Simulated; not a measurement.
**H₇InO₄Si: single points with varied inputs**

How do the results and run time of H₇InO₄Si respond when the settings are drawn wide?

Program: an electronic-structure code, Gaussian basis. Level of theory: the settings change from run to run. These are calculated values, not measurements.

1 further run of the same task is left out (for a known fault of the program). Runs told in other sessions of the task aren't counted.

## Step 1: The molecule

An earlier PBE0-D4 in a triple-zeta def2 set relaxation fixed the geometry. In takes a core potential in def2 sets; no spin-orbit term is included.

SMILES `[OH][In-]([OH])([OH])[OH+][SiH3]`, 13 atoms, charge 0, spin multiplicity 1.

Atoms are counted from 1 here; the program's logs count them from 0.

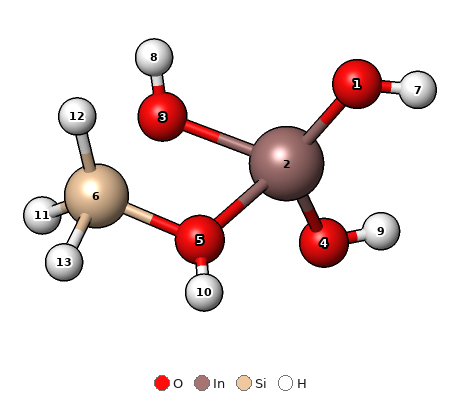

The structure; oxygen red, indium brown, silicon light orange, hydrogen white; atoms are numbered from 1 in the order of the file.

## Step 2: B97M-V/def2-TZVPD

Options: atoms shaken by 0.08 Å, high accuracy, the search for lower states set to off.

Contents of in.yaml:

```yaml
crystal:
  periodic: [false, false, false]
  atoms:
    - {symbol: O, position_ang: [-0.588215, 2.327975, 1.496940]}
    - {symbol: In, position_ang: [-0.944905, 0.715992, 0.347126]}
    - {symbol: O, position_ang: [-0.019311, -1.043327, 0.922465]}
    - {symbol: O, position_ang: [-2.720342, 0.620070, -0.817215]}
    - {symbol: O, position_ang: [0.660498, 0.019341, -1.068665]}
    - {symbol: Si, position_ang: [1.541958, -1.395698, -0.307775]}
    - {symbol: H, position_ang: [-1.063361, 2.886908, 1.499042]}
    - {symbol: H, position_ang: [0.179826, -1.010391, 1.905683]}
    - {symbol: H, position_ang: [-3.227781, 1.197835, -0.545983]}
    - {symbol: H, position_ang: [1.036730, 0.303713, -1.817120]}
    - {symbol: H, position_ang: [0.741359, -2.689838, -0.482315]}
    - {symbol: H, position_ang: [2.288724, -1.158195, 0.741207]}
    - {symbol: H, position_ang: [2.592752, -1.418169, -1.373430]}
basis:
  gaussian: {orbitals: def2-TZVPD}
hamiltonian: {xc: {name: B97M-V}}
accuracy: high
scf: {lower_state_search: off}
```

Command:

```bash
$ dft run in.yaml --threads 4 --pin off --events-out ev --progress --plain --max-ram 11315MiB
```

The program printed:

```text
Functional definition: B97M-V
  name "B97M-V"
  cite "Mardirossian & Head-Gordon, J. Chem. Phys. 142, 074111 (2015) doi:10.1063/1.4907719"
  cite "Becke, J. Chem. Phys. 107, 8554 (1997) doi:10.1063/1.475007"
  cite "Vydrov & Van Voorhis, J. Chem. Phys. 133, 244103 (2010) doi:10.1063/1.3521275"
  # Of w^i u^j: cxij and so on, Table III.
  parameter cx00 = 1.000
  parameter cx01 = 1.308
  parameter cx02 = 1.901
  parameter cx10 = 0.416
  parameter cx11 = 3.070
  parameter css00 = 1.000
  parameter css02 = -1.855
  parameter css10 = -5.668
  parameter css32 = -20.497
  parameter css42 = -20.364
  parameter cos00 = 1.000
  parameter cos01 = 1.573
  parameter cos03 = -6.298
  parameter cos10 = 2.535
  parameter cos32 = -6.427
  parameter b = 6.0
  parameter c = 0.01
  gx(w, u) = cx00 + cx01*u + cx02*u^2 + (cx10 + cx11*u)*w
  gss(w, u) = css00 + css02*u^2 + css10*w + (css32*w^3 + css42*w^4)*u^2
  gos(w, u) = cos00 + cos01*u + cos03*u^3 + cos10*w + cos32*w^3*u^2
  exchange = spin_sum(e_x_unif_s*gx(b97_w, b97_u_x))
  correlation = spin_sum(e_c_pw_mod_same_spin*gss(b97_w, b97_u_same))
      + integral(e_c_pw_mod_opposite_spin*gos(b97_w_opposite, b97_u_opposite)) + vv10(b, c)
these checks for a lower state are left out or cut short: stability, starts, cluster_reference, orbital_swaps, neighbouring_geometries, increment
5518 factors; integrals over basis functions are off by at most 6.6e-9 eV
mean field evaluation 1: about -21325.1380 eV, gradient 1.3e2 eV
mean field evaluation 2: about -21169.5776 eV, gradient 2.6e2 eV
mean field evaluation 4: about -21348.5178 eV, gradient 4.4e1 eV
mean field evaluation 8: about -21351.9310 eV, gradient 5.8e-1 eV
mean field evaluation 16: about -21351.9293 eV, gradient 4.1e-4 eV
mean field -21351.92930031 eV, -784.6689289290 hartree, gradient 9.4e-8 eV, S^2 0.000000; 0 other end points of the search recorded, 0 dependent functions left out
reference -21351.92931125 eV, -784.6689293310 hartree; 37, 37 occupied and 285, 285 virtual orbitals, 5518 factors
Total energy: -21351.92931125 eV, -784.6689293310 hartree
Checks for a lower state left out: stability, starts, cluster_reference, orbital_swaps, neighbouring_geometries, increment
```

It took 44 s on 4 threads of Intel Xeon at 2.70GHz, shared host; peak memory 2.7 GiB.

## Step 3: r2SCAN50/def2-mTZVP

This run has charge +1, multiplicity 2, a grid of angular degree 11.

Contents of in.yaml:

```yaml
crystal:
  periodic: [false, false, false]
  atoms:
    - {symbol: O, position_ang: [-0.506498, 2.246208, 1.469108]}
    - {symbol: In, position_ang: [-1.015890, 0.744815, 0.280433]}
    - {symbol: O, position_ang: [-0.101517, -0.975075, 0.972208]}
    - {symbol: O, position_ang: [-2.630789, 0.558845, -0.842490]}
    - {symbol: O, position_ang: [0.618221, 0.126492, -1.016244]}
    - {symbol: Si, position_ang: [1.398350, -1.299761, -0.366265]}
    - {symbol: H, position_ang: [-1.094149, 3.002302, 1.408149]}
    - {symbol: H, position_ang: [0.226431, -0.970051, 1.874114]}
    - {symbol: H, position_ang: [-3.315796, 1.193964, -0.622507]}
    - {symbol: H, position_ang: [0.959297, 0.408943, -1.866997]}
    - {symbol: H, position_ang: [0.748611, -2.608443, -0.609783]}
    - {symbol: H, position_ang: [2.300691, -1.179385, 0.811399]}
    - {symbol: H, position_ang: [2.433338, -1.283854, -1.476425]}
basis:
  gaussian: {orbitals: def2-mTZVP, final_grid: {core_spheres: 5, valence_spheres: 4, degree: 11}}
total_charge: 1
magnetization: {spin_polarized: true, initial_magnetization: 1}
hamiltonian: {xc: {name: r2SCAN50}}
output: {forces: true}
```

Same command.

The program printed:

```text
Functional definition: r2SCAN50
  name "r2SCAN50"
  cite "Bursch, Neugebauer, Ehlert & Grimme, J. Chem. Phys. 156, 134105 (2022) doi:10.1063/5.0086040"
  cite "Furness, Kaplan, Ning, Perdew & Sun, J. Phys. Chem. Lett. 11, 8208 (2020) doi:10.1021/acs.jpclett.0c02405"
  cite "Furness, Kaplan, Ning, Perdew & Sun, J. Phys. Chem. Lett. 11, 9248 (2020) doi:10.1021/acs.jpclett.0c03077"
  parent r2scan
  parameter a = 0.5
  parameter k0 = 0.174
  parameter k1 = 0.065
  parameter a1 = 4.9479
  exchange = (1 - a)*r2scan_x(k0 = k0, k1 = k1, a1 = a1) + a*exact_x
  correlation = r2scan_c
1715 factors; integrals over basis functions are off by at most 1.1e-3 eV
mean field evaluation 1: about -21319.4111 eV, gradient 8.2e1 eV
mean field evaluation 2: about -21292.0149 eV, gradient 1.1e2 eV
mean field evaluation 4: about -21341.3991 eV, gradient 7.0e0 eV
mean field evaluation 8: about -21341.6931 eV, gradient 9.2e-1 eV
mean field evaluation 16: about -21341.7076 eV, gradient 2.5e-2 eV
mean field evaluation 32: about -21341.7076 eV, gradient 5.6e-5 eV
mean field -21341.70763810 eV, -784.2932897710 hartree, gradient 5.6e-5 eV, S^2 0.772468; 2 other end points of the search recorded, 0 dependent functions left out
the calculation of the forces begins
reference -21341.70765746 eV, -784.2932904826 hartree; 37, 36 occupied and 138, 139 virtual orbitals, 1715 factors
Total energy: -21341.70765746 eV, -784.2932904826 hartree
Atom 0 at    -0.506498     2.246208     1.469108 Å, force    -0.162543    -0.522696    -0.481446 eV/Å
Atom 1 at    -1.015890     0.744815     0.280433 Å, force    -1.285825     1.576075    -0.082423 eV/Å
Atom 2 at    -0.101517    -0.975075     0.972208 Å, force     1.736149    -0.922749    -0.510994 eV/Å
Atom 3 at    -2.630789     0.558845    -0.842490 Å, force     0.428819     0.122114     0.520583 eV/Å
Atom 4 at     0.618221     0.126492    -1.016244 Å, force     1.648879    -1.556515    -0.319689 eV/Å
Atom 5 at     1.398350    -1.299761    -0.366265 Å, force    -4.028170     1.527062     2.699836 eV/Å
Atom 6 at    -1.094149     3.002302     1.408149 Å, force     0.179124    -0.203428     0.124779 eV/Å
Atom 7 at     0.226431    -0.970051     1.874114 Å, force    -0.160076    -0.082038     0.054703 eV/Å
Atom 8 at    -3.315796     1.193964    -0.622507 Å, force     0.123759    -0.233215    -0.160011 eV/Å
Atom 9 at     0.959297     0.408943    -1.866997 Å, force    -0.313985     0.338701     0.028180 eV/Å
Atom 10 at     0.748611    -2.608443    -0.609783 Å, force     0.250803     0.017735    -0.621840 eV/Å
Atom 11 at     2.300691    -1.179385     0.811399 Å, force     0.469254     0.249373    -0.466944 eV/Å
Atom 12 at     2.433338    -1.283854    -1.476425 Å, force     1.113813    -0.310419    -0.784734 eV/Å
Dipole moment:     1.311220    -0.755974    -0.404607 e Å
```

It took 11 s on 4 threads of Intel Xeon at 2.70GHz, shared host; peak memory 0.76 GiB.

Largest force 5.084 eV/Å, ⟨S²⟩ 0.772.

## Step 4: PBE0/def2-mTZVPP

Set apart from the defaults: charge +1, multiplicity 2, a grid of angular degree 11, finite nuclei, D3(BJ) dispersion.

in.yaml, as its differences from that of step 3:

```diff
@@ -17,6 +17,6 @@
 basis:
-  gaussian: {orbitals: def2-mTZVP, final_grid: {core_spheres: 5, valence_spheres: 4, degree: 11}}
+  gaussian: {orbitals: def2-mTZVPP, final_grid: {core_spheres: 5, valence_spheres: 4, degree: 11}, nuclear_model: gaussian}
 total_charge: 1
 magnetization: {spin_polarized: true, initial_magnetization: 1}
-hamiltonian: {xc: {name: r2SCAN50}}
+hamiltonian: {xc: {name: PBE0}, dispersion: d3bj}
 output: {forces: true}
```

Same command.

The program printed:

```text
Functional definition: PBE0
  name "PBE0"
  cite "Adamo & Barone, J. Chem. Phys. 110, 6158 (1999) doi:10.1063/1.478522"
  cite "Perdew, Burke & Ernzerhof, Phys. Rev. Lett. 77, 3865 (1996) doi:10.1103/PhysRevLett.77.3865"
  parent pbe
  parameter a = 0.25
  parameter kappa = 0.804
  parameter beta = 0.06672455060314922
  exchange = (1 - a)*pbe_x(kappa = kappa, mu = beta*pi^2/3) + a*exact_x
  correlation = pbe_c(beta = beta)
1703 factors; their error is unknown
mean field evaluation 1: about -21307.5722 eV, gradient 9.6e1 eV
mean field evaluation 2: about -21083.7184 eV, gradient 2.0e2 eV
mean field evaluation 4: about -21335.9623 eV, gradient 1.9e1 eV
mean field evaluation 8: about -21337.6768 eV, gradient 3.2e0 eV
mean field evaluation 16: about -21337.7309 eV, gradient 1.1e-1 eV
mean field evaluation 32: about -21337.8495 eV, gradient 4.8e-4 eV
mean field evaluation 64: about -21337.6146 eV, gradient 1.8e0 eV
mean field -21337.84953995 eV, -784.1515072795 hartree, gradient 1.5e-5 eV, S^2 0.759332; 9 other end points of the search recorded, 0 dependent functions left out
the calculation of the forces begins
reference -21337.84959475 eV, -784.1515092932 hartree; 37, 36 occupied and 157, 158 virtual orbitals, 1703 factors
Total energy: -21338.10373278 eV, -784.1608486933 hartree
Atom 0 at    -0.506498     2.246208     1.469108 Å, force     0.258993    -0.380873    -0.007876 eV/Å
Atom 1 at    -1.015890     0.744815     0.280433 Å, force    -0.323553     0.631723    -0.090582 eV/Å
Atom 2 at    -0.101517    -0.975075     0.972208 Å, force     0.831304    -0.635020    -0.524180 eV/Å
Atom 3 at    -2.630789     0.558845    -0.842490 Å, force     0.067197    -0.173340    -0.052170 eV/Å
Atom 4 at     0.618221     0.126492    -1.016244 Å, force     0.815424    -0.810584    -0.080965 eV/Å
Atom 5 at     1.398350    -1.299761    -0.366265 Å, force    -1.957184     0.659357     1.594450 eV/Å
Atom 6 at    -1.094149     3.002302     1.408149 Å, force    -0.147919     0.371508     0.134114 eV/Å
Atom 7 at     0.226431    -0.970051     1.874114 Å, force    -0.021192    -0.035175     0.497017 eV/Å
Atom 8 at    -3.315796     1.193964    -0.622507 Å, force    -0.359837     0.107958    -0.066214 eV/Å
Atom 9 at     0.959297     0.408943    -1.866997 Å, force    -0.115067     0.328567    -0.328489 eV/Å
Atom 10 at     0.748611    -2.608443    -0.609783 Å, force     0.063809    -0.108749    -0.408673 eV/Å
Atom 11 at     2.300691    -1.179385     0.811399 Å, force     0.290723     0.181943    -0.201964 eV/Å
Atom 12 at     2.433338    -1.283854    -1.476425 Å, force     0.597302    -0.137314    -0.464467 eV/Å
Dipole moment:     0.682309    -0.263121    -0.251150 e Å
```

Wall time 23 s (4 threads of Intel Xeon at 2.70GHz, shared host); peak memory 1 GiB.

Largest force 2.609 eV/Å, ⟨S²⟩ 0.759.

## Step 5: r2SCANh/def2-mTZVPP

Set apart from the defaults: D3(BJ) dispersion.

in.yaml, as its differences from that of step 4:

```diff
@@ -17,6 +17,4 @@
 basis:
-  gaussian: {orbitals: def2-mTZVPP, final_grid: {core_spheres: 5, valence_spheres: 4, degree: 11}, nuclear_model: gaussian}
-total_charge: 1
-magnetization: {spin_polarized: true, initial_magnetization: 1}
-hamiltonian: {xc: {name: PBE0}, dispersion: d3bj}
+  gaussian: {orbitals: def2-mTZVPP}
+hamiltonian: {xc: {name: r2SCANh}, dispersion: d3bj}
 output: {forces: true}
```

The command is unchanged.

The program printed:

```text
Warning: the engine holds no damping parameters fitted to this dispersion correction and functional, so the run takes those fitted to r2scanh beside the three-body term, which d3bj leaves out (hamiltonian.dispersion, under Limitations)
Functional definition: r2SCANh
  name "r2SCANh"
  cite "Bursch, Neugebauer, Ehlert & Grimme, J. Chem. Phys. 156, 134105 (2022) doi:10.1063/5.0086040"
  cite "Furness, Kaplan, Ning, Perdew & Sun, J. Phys. Chem. Lett. 11, 8208 (2020) doi:10.1021/acs.jpclett.0c02405"
  cite "Furness, Kaplan, Ning, Perdew & Sun, J. Phys. Chem. Lett. 11, 9248 (2020) doi:10.1021/acs.jpclett.0c03077"
  parent r2scan
  parameter a = 0.1
  parameter k0 = 0.174
  parameter k1 = 0.065
  parameter a1 = 4.9479
  exchange = (1 - a)*r2scan_x(k0 = k0, k1 = k1, a1 = a1) + a*exact_x
  correlation = r2scan_c
1618 factors; their error is unknown
mean field evaluation 1: about -21337.3148 eV, gradient 1.1e2 eV
mean field evaluation 2: about -21280.9864 eV, gradient 2.0e2 eV
mean field evaluation 4: about -21355.6551 eV, gradient 1.6e1 eV
mean field evaluation 8: about -21356.0851 eV, gradient 3.2e-1 eV
mean field evaluation 16: about -21356.1231 eV, gradient 3.3e-4 eV
mean field -21356.12309684 eV, -784.8230481088 hartree, gradient 2.0e-5 eV, S^2 0.000000; 0 other end points of the search recorded, 0 dependent functions left out
the calculation of the forces begins
reference -21356.12312176 eV, -784.8230490245 hartree; 37, 37 occupied and 157, 157 virtual orbitals, 1618 factors
Total energy: -21356.21167175 eV, -784.8263031767 hartree
Atom 0 at    -0.506498     2.246208     1.469108 Å, force     0.105600     0.178782     0.172311 eV/Å
Atom 1 at    -1.015890     0.744815     0.280433 Å, force     0.031121     0.005717    -0.005348 eV/Å
Atom 2 at    -0.101517    -0.975075     0.972208 Å, force    -0.051371    -0.142353     0.064041 eV/Å
Atom 3 at    -2.630789     0.558845    -0.842490 Å, force    -0.196061    -0.068478    -0.181076 eV/Å
Atom 4 at     0.618221     0.126492    -1.016244 Å, force     0.003620     0.015165    -0.045141 eV/Å
Atom 5 at     1.398350    -1.299761    -0.366265 Å, force     0.233269    -0.155608    -0.045757 eV/Å
Atom 6 at    -1.094149     3.002302     1.408149 Å, force    -0.022201     0.043371     0.005153 eV/Å
Atom 7 at     0.226431    -0.970051     1.874114 Å, force     0.023693     0.020644     0.044224 eV/Å
Atom 8 at    -3.315796     1.193964    -0.622507 Å, force    -0.040282     0.027673     0.002295 eV/Å
Atom 9 at     0.959297     0.408943    -1.866997 Å, force    -0.016754     0.028279    -0.018990 eV/Å
Atom 10 at     0.748611    -2.608443    -0.609783 Å, force     0.033492     0.061663     0.014797 eV/Å
Atom 11 at     2.300691    -1.179385     0.811399 Å, force    -0.050616    -0.014979    -0.053281 eV/Å
Atom 12 at     2.433338    -1.283854    -1.476425 Å, force    -0.053510     0.000125     0.046771 eV/Å
Dipole moment:    -0.256522     0.479154     0.056742 e Å
```

Run time: 6 s. Hardware: 4 threads of Intel Xeon at 2.70GHz, shared host; peak memory 0.69 GiB.

Largest force 0.284 eV/Å, dipole 2.62 D.

## Step 6: wB97X/def2-mTZVP

in.yaml, as its differences from that of step 5:

```diff
@@ -17,4 +17,3 @@
 basis:
-  gaussian: {orbitals: def2-mTZVPP}
-hamiltonian: {xc: {name: r2SCANh}, dispersion: d3bj}
-output: {forces: true}
+  gaussian: {orbitals: def2-mTZVP}
+hamiltonian: {xc: {name: wB97X}}
```

The command is unchanged.

The program printed:

```text
Functional definition: wB97X
  name "wB97X"
  cite "Chai & Head-Gordon, J. Chem. Phys. 128, 084106 (2008) doi:10.1063/1.2834918"
  cite "Becke, J. Chem. Phys. 107, 8554 (1997) doi:10.1063/1.475007"
  parameter omega = 0.3/bohr
  parameter cx = 0.157706
  parameter cx1 = 0.726479
  parameter cx2 = 1.04760
  parameter cx3 = -5.70635
  parameter cx4 = 13.2794
  parameter css1 = -4.33879
  parameter css2 = 18.2308
  parameter css3 = -31.7430
  parameter css4 = 17.2901
  parameter cos1 = 2.37031
  parameter cos2 = -11.3995
  parameter cos3 = 6.58405
  parameter cos4 = -3.78132
  # The coefficients of nought are those of the uniform gas.
  exchange = spin_sum(e_x_unif_sr(omega)*poly(b97_u_x, 1 - cx, cx1, cx2, cx3, cx4)) + cx*exact_x_sr(omega)
      + exact_x_lr(omega)
  correlation = spin_sum(e_c_pw_same_spin*poly(b97_u_same, 1, css1, css2, css3, css4))
      + integral(e_c_pw_opposite_spin*poly(b97_u_opposite, 1, cos1, cos2, cos3, cos4))
1537 factors; their error is unknown
520 factors; integrals over basis functions are off by at most 1.2e-5 eV
mean field evaluation 1: about -21343.3481 eV, gradient 9.6e1 eV
mean field evaluation 2: about -21336.4731 eV, gradient 1.2e2 eV
mean field evaluation 4: about -21358.1292 eV, gradient 3.8e0 eV
mean field evaluation 8: about -21358.1410 eV, gradient 5.0e-2 eV
mean field evaluation 16: about -21358.2053 eV, gradient 2.3e-4 eV
mean field -21358.20531668 eV, -784.8995682763 hartree, gradient 7.0e-5 eV, S^2 0.000000; 0 other end points of the search recorded, 0 dependent functions left out
reference -21358.20525180 eV, -784.8995658922 hartree; 37, 37 occupied and 138, 138 virtual orbitals, 1537 factors
Total energy: -21358.20525180 eV, -784.8995658922 hartree
```

Run time: 6 s. Hardware: 4 threads of Intel Xeon at 2.70GHz, shared host; peak memory 0.6 GiB.

## Step 7: B3LYP5/def2-TZVPP

Set apart from the defaults: finite nuclei, relativity set to scalar.

in.yaml, as its differences from that of step 6:

```diff
@@ -17,3 +17,4 @@
 basis:
-  gaussian: {orbitals: def2-mTZVP}
-hamiltonian: {xc: {name: wB97X}}
+  gaussian: {orbitals: def2-TZVPP, nuclear_model: gaussian}
+hamiltonian: {xc: {name: B3LYP5}, pseudopotentials: {relativity: scalar}}
+output: {forces: true}
```

Launched as before.

The program printed:

```text
Functional definition: B3LYP5
  name "B3LYP5"
  cite "Stephens, Devlin, Chabalowski & Frisch, J. Phys. Chem. 98, 11623 (1994) doi:10.1021/j100096a001"
  cite "Becke, Phys. Rev. A 38, 3098 (1988) doi:10.1103/PhysRevA.38.3098"
  cite "Lee, Yang & Parr, Phys. Rev. B 37, 785 (1988) doi:10.1103/PhysRevB.37.785"
  cite "Vosko, Wilk & Nusair, Can. J. Phys. 58, 1200 (1980) doi:10.1139/p80-159"
  parameter a0 = 0.2
  parameter ax = 0.72
  parameter ac = 0.81
  exchange = (1 - a0 - ax)*slater_x + ax*b88_x + a0*exact_x
  correlation = (1 - ac)*vwn5_c + ac*lyp_c
1773 factors; their error is unknown
mean field evaluation 1: about -21354.1462 eV, gradient 1.2e2 eV
mean field evaluation 2: about -21286.7103 eV, gradient 2.2e2 eV
mean field evaluation 4: about -21375.1061 eV, gradient 1.7e1 eV
mean field evaluation 8: about -21375.5813 eV, gradient 9.1e-2 eV
mean field evaluation 16: about -21375.6420 eV, gradient 6.0e-5 eV
mean field -21375.64203395 eV, -785.5403558171 hartree, gradient 6.0e-5 eV, S^2 0.000000; 0 other end points of the search recorded, 0 dependent functions left out
the calculation of the forces begins
reference -21375.64238010 eV, -785.5403685380 hartree; 37, 37 occupied and 277, 277 virtual orbitals, 1773 factors
Total energy: -21375.64238010 eV, -785.5403685380 hartree
Relativity: scalar
Atom 0 at    -0.506498     2.246208     1.469108 Å, force     0.111116     0.223650     0.201357 eV/Å
Atom 1 at    -1.015890     0.744815     0.280433 Å, force    -0.092891     0.060887     0.028904 eV/Å
Atom 2 at    -0.101517    -0.975075     0.972208 Å, force     0.013915    -0.181674     0.173651 eV/Å
Atom 3 at    -2.630789     0.558845    -0.842490 Å, force    -0.245209    -0.063701    -0.201647 eV/Å
Atom 4 at     0.618221     0.126492    -1.016244 Å, force     0.084857     0.044959    -0.160964 eV/Å
Atom 5 at     1.398350    -1.299761    -0.366265 Å, force     0.281835    -0.277758    -0.055593 eV/Å
Atom 6 at    -1.094149     3.002302     1.408149 Å, force    -0.022400     0.069604     0.016172 eV/Å
Atom 7 at     0.226431    -0.970051     1.874114 Å, force    -0.010939    -0.017974     0.058751 eV/Å
Atom 8 at    -3.315796     1.193964    -0.622507 Å, force    -0.067596     0.029868    -0.005972 eV/Å
Atom 9 at     0.959297     0.408943    -1.866997 Å, force     0.004519     0.037685    -0.043729 eV/Å
Atom 10 at     0.748611    -2.608443    -0.609783 Å, force     0.057668     0.095252     0.011079 eV/Å
Atom 11 at     2.300691    -1.179385     0.811399 Å, force    -0.061121    -0.011471    -0.087374 eV/Å
Atom 12 at     2.433338    -1.283854    -1.476425 Å, force    -0.053753    -0.009328     0.065364 eV/Å
Dipole moment:    -0.272519     0.495854     0.061165 e Å
```

Run time: 9 s. Hardware: 4 threads of Intel Xeon at 2.70GHz, shared host; peak memory 1.2 GiB.

Largest force 0.400 eV/Å, dipole 2.73 D.

(Continued in part 2 of 2.)
